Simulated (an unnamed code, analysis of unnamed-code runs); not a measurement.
# C_i (4-fold void) in MgB2C2 (Pnnm), charge 0, part 2 of 2

Wanted: the geometry of C_i (4-fold void) at charge 0 in MgB2C2 (Pnnm), and the states that it brings. We take a cell of 60 host atoms with 1 C put in.

unnamed code; plane-wave PAW DFT, PBEsol; relaxation and single points of a defect supercell.

So far: The starting structure; Relaxing the atoms, PBEsol.

### Step 2. Relaxing the atoms, PBEsol (continued)

Level of this step: plane-wave PAW DFT, PBEsol; relaxation of all atoms of a defect supercell; PAW set soft_1 (unnamed code).

Step by step:

```csv
step,energy less that of the first step (eV),largest force component (eV/Å)
1,0.0000,2.8807
2,-1.7072,1.3416
3,-2.4537,1.4330
4,-2.9449,1.7598
5,-3.3467,0.7905
6,-3.6529,1.6323
7,-3.9982,0.5146
8,-4.1509,0.6904
9,-4.1560,0.4252
10,-4.2155,0.0982
11,-4.2182,0.0462
12,-4.2189,0.0131
13,-4.2190,0.0027
```

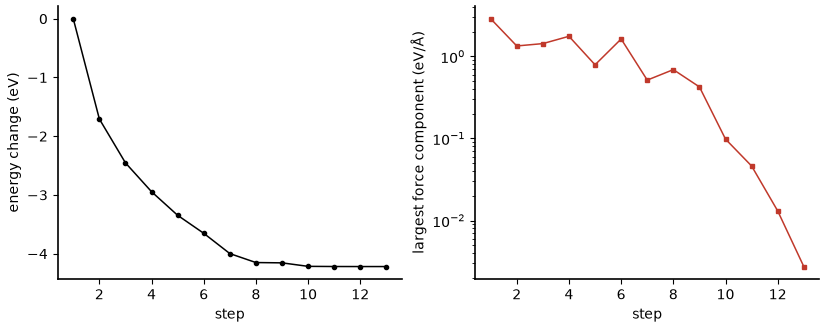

Energy and largest force along the relaxation.

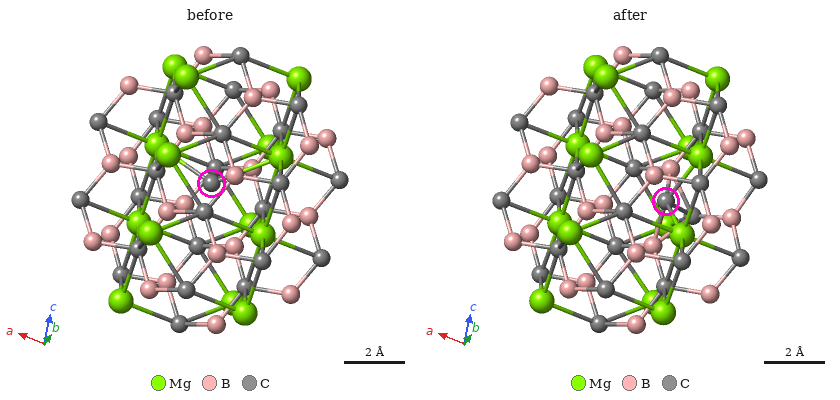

Before and after: the atoms that start within 5 Å of the centre. C61, which moves most, is ringed if it is among them.

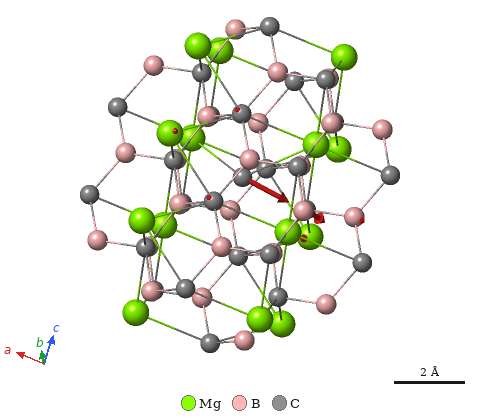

Displacements in the relaxation from the typed sites near the centre, scaled, the mean shift taken out; the longest in the cell stands for 1.31 Å.

The atoms that moved most (Å, from the sites as typed, ahead of the random displacement, the mean shift of all atoms taken out):

```csv
atom,dx,dy,dz,length
C61,-0.962,-0.854,-0.242,1.309
C16,-0.031,-0.679,0.004,0.680
Mg1,0.211,-0.105,0.004,0.236
B6,-0.045,-0.136,0.004,0.143
Mg2,-0.099,0.051,0.004,0.111
C39,-0.005,0.098,0.007,0.099
C19,-0.005,0.098,0.001,0.099
C59,0.004,0.076,0.004,0.077
```

The largest force component ends at 0.0027 eV/Å, within the tolerance of 0.01 eV/Å. The energy fell by 4.22 eV, counted from the randomly displaced start.

Neighbours of C61 at the end:

```csv
atom,distance (Å)
C16,1.459
B31,1.640
B11,1.640
Mg23,2.148
Mg3,2.148
B6,2.280
C37,2.718
C17,2.718
```

Among the atoms that came to bonding distance: B11–C61 1.64 Å (from 2.38); C16–C61 1.46 Å (from 2.07); B31–C61 1.64 Å (from 2.07).

### Step 3. Single point

This run also reports how far each state near the gap is spread, and the spin density at the nuclei.

File q0_M2.point/input.yaml:

```yaml
crystal:
  checkpoint: "../q0_M2.relax_smeared.run"
  host: checkpoint
basis:
  ecutwfc: 420
  xc_grid: 2
hamiltonian:
  xc: pbesol
  pseudopotentials: { kind: paw, paw: { folder: soft_1 }, xc_functional: pbe }
kpoints:
  mp_grid: { grid: [1, 1, 1] }
magnetization:
  spin_polarized: true
  initial_magnetization: 2
  spin_locking: { lock_magnetization: hard }
scf:
  occupations: { method: fermi_dirac, width: 0.01 }
  max_iter: 100
output:
  forces: true
  eigenvalues: true
  charged_corrections:
    epsilon: [10.49, 6.47, 9.36]
    static_epsilon: [15.97, 10.3, 13.23]
    defect_position: [0.25, 0.75, 0.196341]
  eigenstates: { localisation: true }
  populations: true
  efg: {}
  band_densities: [{ bands: [v1, v1] }, { bands: [c1, c1] }]
  write_density: true
  write_potential: true
  volumetric_format: npy
checkpoint:
  read: "../q0_M2.relax_smeared.run"
  write: "../q0_M2.point.run"
  compress: false
  write_wavefunctions: false
  write_every: 100000
```

On the command line:

```console
dft run input.yaml --threads 4 --pin off --max-ram 7536MiB --backend cpu --events-out ev --progress --plain --runs-dir out
```

Numbers of over 12 decimals in the logs are rounded to 6 here.

The log of the run:

```text
[...]
Warning: at least one further symmetry operation maps every atom of the structure, as the run holds it, onto an atom to within 2.15e-5 (fractional), and is not used: no operation is sought that the atoms, as the run holds them, miss by more than 2.00e-5, [...]
crystal.checkpoint: the structure is that of <dir>, a `relax` run, at its step 13: its result, under pbesol at a charge of 0 e; 61 atoms read, 0 with a starting moment; crystal.structure_sha256 for this input is
[...]
Crystal: 61 atoms, lattice volume = 549.435 Å³
Basis set: ecut = 420 eV, 10723 PW (Γ), exchange–correlation on 120×120×120 points (8 copies of the dense FFT grid, shifted against one another)
Bands: 208, of which v1, the nominal top of the filled ones, is band 146 counted from 1 (145 counted from 0)
Symmetry: 1 space group operations
[...]
k-points: 1
[...]
Starting moments: Σ|m| = 2 μB on 61 of 61 sites; this step starts from the density that it was given
[...]
SCF iter   1: F=—  HF=-32780.575151 eV  |F-HF|=—  |Δ(HF+E_count)|=         —  Δρ=5.40e-7 (↑5.40e-7 ↓5.14e-7)  dr2=6.98e-9  dr2_m=8.43e-11  M=2.000 μB ∫|m|=2.141 μB  β_m=0.30  ethr=7.53e-12  ⟨swp⟩=4.0  Hψ=996  notcnv=0
[...]
SCF iter   2: F=-32780.575151 eV  HF=-32780.575151 eV  |F-HF|=2.18e-10  |Δ(HF+E_count)|=  1.82e-10  Δρ=3.82e-7 (↑3.82e-7 ↓3.68e-7)  dr2=3.18e-9  dr2_m=4.55e-11  M=2.000 μB ∫|m|=2.141 μB  ethr=2.39e-12  ⟨swp⟩=6.0  Hψ=1711  notcnv=0
SCF 1 converged in 2 iterations: F = -32780.575151 eV  dr2 = 3.18e-9
[...]
SCF converged after 2 iterations
Magnetization: 2.0000 μB (147.0000 up, 145.0000 down)
Absolute magnetization: 2.1393 μB (∫|ρ↑−ρ↓|, with the PAW one-centre terms)
[...]
Per-site moments (μB) at R_I (Å): [(0.00713297, 0.870939), (0.000721299, 0.930776), (0.0083161, 0.886056), [... 58 left out ...]
Free energy (F): -32780.575151 eV
[...]
Internal energy: -32780.575151 eV  (E = F + TS)
E sigma→0 (E₀):  -32780.575151 eV
Entropy (-TS):   -0.000000 eV (-0.000 meV/atom)
Fermi energy:    8.453565 (↑ 9.048201, ↓ 8.405888) eV
[...]
--- Forces (eV/Å), atoms counted from 1 ---
  atom   1  Mg    -0.00275089    -0.00013851    -0.00010855
  atom   2  Mg     0.00069100     0.00036695     0.00034678
  [... 6 atoms left out ...]
  atom   9  B      0.00210054    -0.00038958     0.00002493
  [... 1 atom left out ...]
  atom  11  B      0.00127297     0.00046060    -0.00015660
  [... 2 atoms left out ...]
  atom  14  C     -0.00079635     0.00028429     0.00014112
  [... 8 atoms left out ...]
  atom  23  Mg    -0.00092102     0.00108534     0.00014062
  atom  24  Mg    -0.00055841     0.00046071     0.00175035
  [... 4 atoms left out ...]
  atom  29  B      0.00198498    -0.00030646    -0.00011217
  [... 1 atom left out ...]
  atom  31  B      0.00054058    -0.00036956    -0.00006002
  [... 5 atoms left out ...]
  atom  37  C     -0.00027569     0.00098030    -0.00151763
  [... 1 atom left out ...]
  atom  39  C     -0.00059189     0.00075946     0.00041082
  [... 21 atoms left out ...]
  atom  61  C      0.00051366    -0.00107480    -0.00053644
  max |Σ_I F_I| component: 9.45e-6 eV/Å
--- PAW observables at the nuclei: V_zz in 10²¹ V/m², potentials from the cell's mean, atoms counted from 1 ---
  [... 16 lines on atoms farther from the defect left out ...]
  atom   9  B  V_zz =    +3.084251   η = 0.2166   by run symmetry: allowed
            electrostatic potential = -325.034224 V   contact ρ = 482.387193 e/Å³   contact ρ_s (e/Å³): all electrons -0.005015, valence -0.004352
  [... 2 lines on atoms farther from the defect left out ...]
  atom  11  B  V_zz =    +1.448316   η = 0.9783   by run symmetry: allowed
[...]
atom  14  C  V_zz =    +3.115102   η = 0.1574   by run symmetry: allowed
[...]
atom  23  Mg V_zz =    -1.078501   η = 0.8610   by run symmetry: allowed
[...]
atom  24  Mg V_zz =    +0.463914   η = 0.8388   by run symmetry: allowed
[...]
atom  29  B  V_zz =    +3.084196   η = 0.2166   by run symmetry: allowed
[...]
atom  31  B  V_zz =    +1.449398   η = 0.9773   by run symmetry: allowed
[...]
atom  37  C  V_zz =    +2.913473   η = 0.2156   by run symmetry: allowed
[...]
atom  39  C  V_zz =    +2.486534   η = 0.3056   by run symmetry: allowed
[...]
atom  61  C  V_zz =    +1.159031   η = 0.7964   by run symmetry: allowed
[...]
--- Band table (eV) ---
[...]
--- Löwdin populations: 61 sites ---
  site symbol       q [e]    m [muB]
     0     Mg      8.3434    -0.0042
     1     Mg      8.3108    -0.0011
  [... 6 atoms left out ...]
     8      B      3.1467    -0.0010
  [... 1 atom left out ...]
    10      B      3.1341     0.0603
  [... 2 atoms left out ...]
    13      C      4.5913     0.0118
  [... 8 atoms left out ...]
    22     Mg      8.3330     0.0030
    23     Mg      8.3174    -0.0011
  [... 4 atoms left out ...]
    28      B      3.1468    -0.0010
  [... 1 atom left out ...]
    30      B      3.1340     0.0603
  [... 5 atoms left out ...]
    36      C      4.6005     0.1091
  [... 1 atom left out ...]
    38      C      4.6279     0.0266
  [... 21 atoms left out ...]
    60      C      4.4826     0.3620
  spilling = 0.005143 (of n_electrons = 292.000000)
--- Band densities, each state counted as filled ---
  window                                       electrons  max residual (eV)  cut levels
  bands: [v1, v1]                    1.000000 + 1.000000             1.0e-5           0
  bands: [c1, c1]                    1.000000 + 1.000000             1.2e-5           0
```

Elapsed: 9.8 s, on 4 threads of Arm Neoverse V1, shared host; peak memory 0.89 GiB.

States next to the filling edge at the first k-point, on the run's own zero (eigenstates.tsv). The participation number counts the atoms that a state is spread over, of 61; bands count from 0.

```csv
spin,band,energy (eV),occupation,participation,largest share on,share
down,139,7.129,1.00,20.1,C55,0.08
down,140,7.130,1.00,24.1,C60,0.10
down,141,7.191,1.00,32.8,C57,0.08
down,142,7.624,1.00,26.2,C35,0.06
down,143,7.813,1.00,25.4,C20,0.05
down,144,8.248,1.00,44.7,C59,0.03
down,145,8.564,0.00,17.8,C16,0.16
down,146,8.705,0.00,16.8,C61,0.15
down,147,9.788,0.00,31.3,B50,0.07
down,148,10.014,0.00,26.0,B10,0.07
down,149,10.393,0.00,33.3,B7,0.08
up,141,7.108,1.00,32.6,C57,0.09
up,142,7.573,1.00,25.6,C35,0.06
up,143,7.793,1.00,24.7,C20,0.05
up,144,8.189,1.00,43.4,C59,0.04
up,145,8.224,1.00,19.0,C16,0.15
up,146,8.344,1.00,17.8,C61,0.14
up,147,9.753,0.00,31.5,B52,0.07
up,148,9.955,0.00,26.7,B10,0.07
up,149,10.316,0.00,37.1,B7,0.07
up,150,10.793,0.00,33.4,B52,0.08
up,151,10.891,0.00,37.3,B5,0.10
```

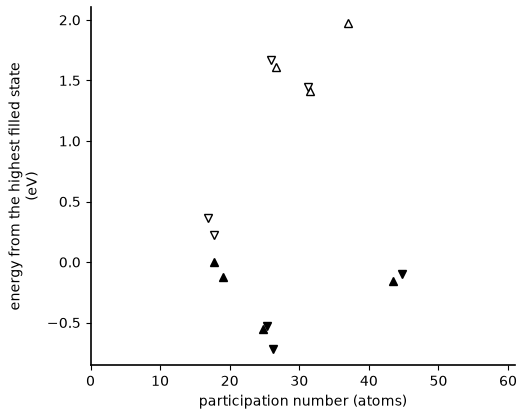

States next to the filling edge at the first k-point: energy against spread. Filled marks are occupied, open marks empty; triangles up and down are the spins.

Under PBEsol at the zone centre alone, the highest filled state is spin up, spread over 18 of 61 atoms, and the lowest empty one, 0.22 eV above it, is spin down, spread over 18 of 61 atoms.

Valence electrons by atom (Löwdin), nearest atoms first, with the excess over far atoms of the same element, which can also hold differences between inequivalent host sites (the log counts sites from 0):

```csv
atom,distance from the centre (Å),electrons,excess
C61,1.31,4.483,-0.124
B31,2.04,3.134,-0.035
C14,2.11,4.591,-0.016
B29,2.13,3.147,-0.022
B11,2.34,3.134,-0.035
B9,2.42,3.147,-0.022
Mg24,2.55,8.317,0.001
C37,2.56,4.601,-0.006
```

The largest moments in the atoms' spheres: C16 0.17, C61 0.14, C37 0.04, C17 0.04, C13 0.04, B11 0.03 μB.

Isotropic hyperfine couplings from the contact spin densities (Fermi contact term with core polarisation, no dipolar part), the largest:

```csv
atom,isotope,distance from the centre (Å),contact spin density (e/Å³),A (MHz)
C16,13C,2.65,0.178,14.8
B6,11B,3.57,0.124,13.2
C61,13C,1.31,0.0605,5.0
Mg21,25Mg,4.37,0.175,-3.6
Mg41,25Mg,4.66,0.175,-3.6
B11,11B,2.34,-0.0269,-2.9
B31,11B,2.04,-0.0268,-2.9
B5,11B,2.67,-0.0263,-2.8
C13,13C,3.66,0.0333,2.8
Mg23,25Mg,2.58,0.132,-2.7
```

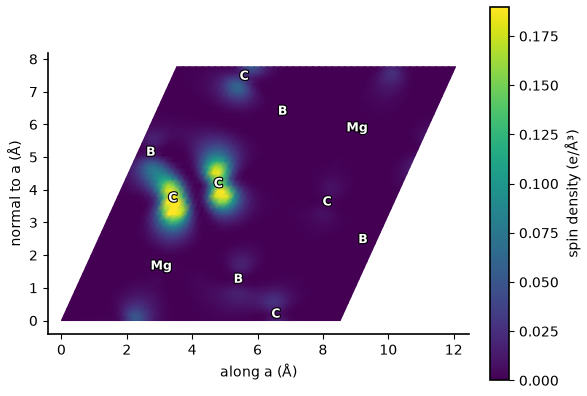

Spin density in the ab plane at fractional z = 0.196, through the centre, with atoms of Mg and B and C within 0.45 Å of it.

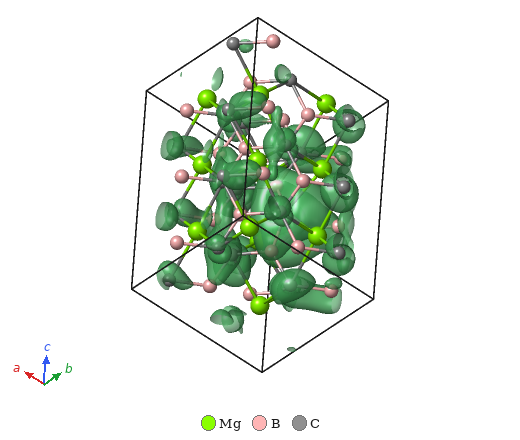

Surface of spin density = 0.0081 e/Å³, which holds about 70 % of the integral of its size.

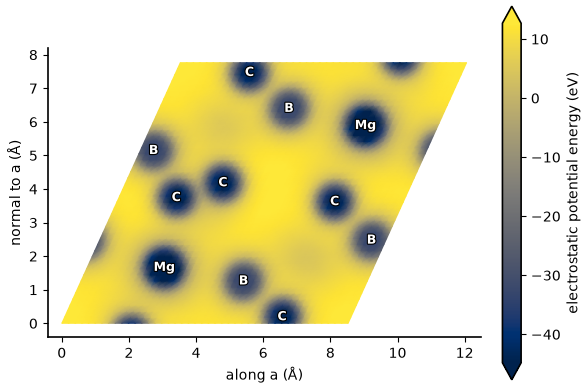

Electrostatic potential energy in the ab plane at fractional z = 0.196, through the centre, with atoms of Mg and B and C within 0.45 Å of it. With pseudopotentials it is smooth inside the atoms' cores, unlike the true potential.

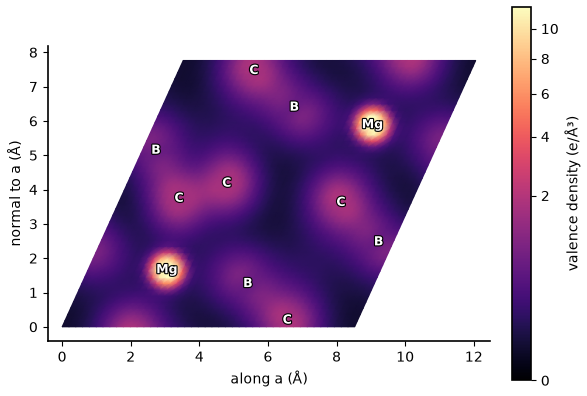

Valence density in the ab plane at fractional z = 0.196, through the centre, with atoms of Mg and B and C within 0.45 Å of it. It is the smooth field of the valence electrons, not physical close to the nuclei. The colour scale is stretched toward low values.

From the caveats of place-levels on the PBEsol run of this state at the zone centre alone, each cut to its opening words:

- charge 0 (2 μB): its only k-point is the zone centre, where a defect's energies can be off by tenths of an eV or more
- charge 0 (2 μB): its displacements don't fall off away from the defect: farther atoms stand 0.05 Å off the host's places
- charge 0 (2 μB): flagged: stability check not made

### Step 4. Outcome

```
charge                                                                 : 0
total moment                                                           : 2.00 μB, locked in the input
energy over the lowest state of this charge, uncorrected               : 0.15 eV
energy gained in the first finished relaxation of this state as set up : 4.22 eV, from the start as set up
largest displacement from the places given at the start                : 1.31 Å
neighbours of C61                                                      : C 1.46, B 1.64, B 1.64, Mg 2.15, Mg 2.15, B 2.28 Å
highest filled state at the first k-point                              : spin up, spread over 18 of 61 atoms
lowest empty state at the first k-point                                : 0.22 eV above it, spin down, spread over 18 of 61 atoms
largest contact hyperfine coupling                                     : 14.8 MHz (13C, C16)
```

In words: At charge 0 the cell relaxes by 4.22 eV from its start (a figure that depends in part on that start) in its first finished relaxation; after the last one (PBEsol) atoms stand up to 1.31 Å from the places given at the start; at the first k-point the highest filled state is spread over 18 of 61 atoms and the lowest empty one lies 0.22 eV above it. place-levels (PBEsol) holds charge 0 at 0 μB (lowest) and 2 μB (0.15 eV over the lowest), and puts (0/−1) at 0.39 eV above the valence top, with a gap of 1.25 eV. Another run of this charge, with another spin or start, lies 0.15 eV lower under PBEsol at the zone centre alone, a margin that sampling or further relaxation can turn. The energy fell by 4.219 eV from the randomly displaced start; against the sites as typed, C61 ends farthest off, by 1.31 Å, once the mean shift is taken out. C61 ends 1.31 Å from where it was put, so the defect's name tells the start alone. Keep in mind: sampling at the zone centre alone can move energies of charged and open-shell states by tenths of an eV or more in cells of this size; the images are only 8.3 Å apart; PBEsol makes the gap too small and tends to spread out bound carriers.

[Logs are printed without paths, hosts, clocks, repeated set-up lines and the standing remarks that a program may print on its own settings, such as how far it seeks lower states.]

[Hosts, paths, dates, database ids (printed as entryN), source tags and the programs' standing remarks are cut or masked in the printed files.]

[A defect's name tells the site on which it was built; relaxed atoms can leave that site.]

[For some hosts the program warned that the k-mesh of the response run may be too coarse for force constants and the static dielectric constant; such warnings are not shown here.]
